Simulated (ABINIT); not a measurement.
A series of runs on BN (P6_3mc).

The database entry behind the starting cell has ideal inner coordinates that were not refined, so it need not match the best structure at ambient conditions.

```
B N
1.0
     2.53600    0.00000    0.00000
    -1.26800    2.19624    0.00000
     0.00000    0.00000    4.19900
B N
2 2
Direct
  0.66667 0.33333 0.00000
  0.33333 0.66667 0.50000
  0.66667 0.33333 0.37500
  0.33333 0.66667 0.87500
```

The cell and positions come from the Crystallography Open Database and are kept as given unless a step says otherwise. This is not the form that BN usually takes at ambient conditions.

One G0W0 run on PBE (6×6×4 mesh, 136 bands, screening to 244.9 eV, Godby-Needs plasmon pole) corrected all points of the mesh. The rows give the lowest empty level at some of them and its correction, each set counted from its own valence top. Program: ABINIT 10.8.3.

```
              k point  PBE level (eV)  correction (eV)
(0.333, 0.333, 0.000)            5.28            1.514
(0.333, 0.167, 0.000)           6.765            1.665
(0.500, 0.000, 0.250)           6.952            1.645
(0.333, 0.000, 0.500)           7.356            1.653
(0.167, 0.000, 0.250)           7.909            1.752
(0.167, 0.167, 0.250)           8.472            1.762
(0.000, 0.000, 0.500)           9.678            1.830
```

**Question.** Fit the values against the PBE level by a straight line and predict the withheld point, (0.167, 0.167, 0.500) (PBE level = 8.984). How good is the prediction?

Least squares: the means are x = 7.487 and y = 1.689 eV; Σ(x − x̄)(y − ȳ) = 0.8407 and Σ(x − x̄)² = 11.64, so the slope is 0.07222.

correction: 1.148 +0.0722 x eV, with an r.m.s. residual of 0.021 eV. It predicts 1.797 eV; the run gave 1.844 eV, a miss of +0.047 eV, 14 % of the range of the series. The form holds roughly.

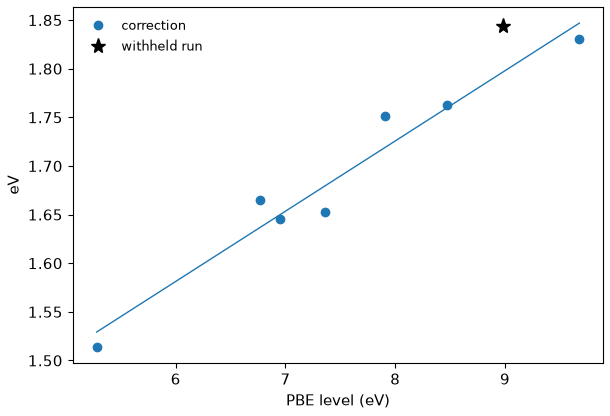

The fit and the withheld run.

A rigid shift has slope zero. Here the lowest empty band is stretched by 7.2 %, and over these points the correction spans 0.33 eV.

Limits: not at the basis limit; coarse k mesh.

Wall times in the study that this comes from, which may hold more runs than are used here (ABINIT, PBE, BN, 4 atoms, cutoff 36 Ha), all on 8 MPI ranks of Intel Xeon 6975P-C (Granite Rapids), shared host:

| run | k-mesh | bands | screening cutoff | frequencies | wall time |
| --- | --- | --- | --- | --- | --- |
| SCF | 9×9×6 | – | – | – | 4.3 s |
| states at fixed density | 6×6×4 | 144 | – | – | 7.6 s |
| screening | 6×6×4 | 136 | 9 Ha | plasmon pole | 37 s |
| G0W0 self-energy | 6×6×4 | 136 | 9 Ha | plasmon pole | 11 min |

Each time is that of one step. Some steps read the files of earlier runs, which need not all be listed here.

[Paths, hosts, dates, memory and timing lines, banners, echoed tables and standing remarks are left out of the program output.]

[Logs are printed without paths, hosts, clocks, repeated set-up lines and the standing remarks that a program may print on its own settings, such as how far it seeks lower states.]

[Runs of the session that timed out or met a known fault of the program may be left out.]

[Hosts, paths, dates, database ids (printed as entryN), source tags and the programs' standing remarks are cut or masked in the printed files.]

[G0W0 gaps are taken among the corrected bands and points alone; a level outside them can change the order at an edge.]

[Where the unnamed code stands beside ABINIT at settings called matched, ABINIT's density can come from a denser mesh and the files from another edition; pairs whose starting gaps differed by over 0.03 eV were left out, so agreement reads better than it is.]
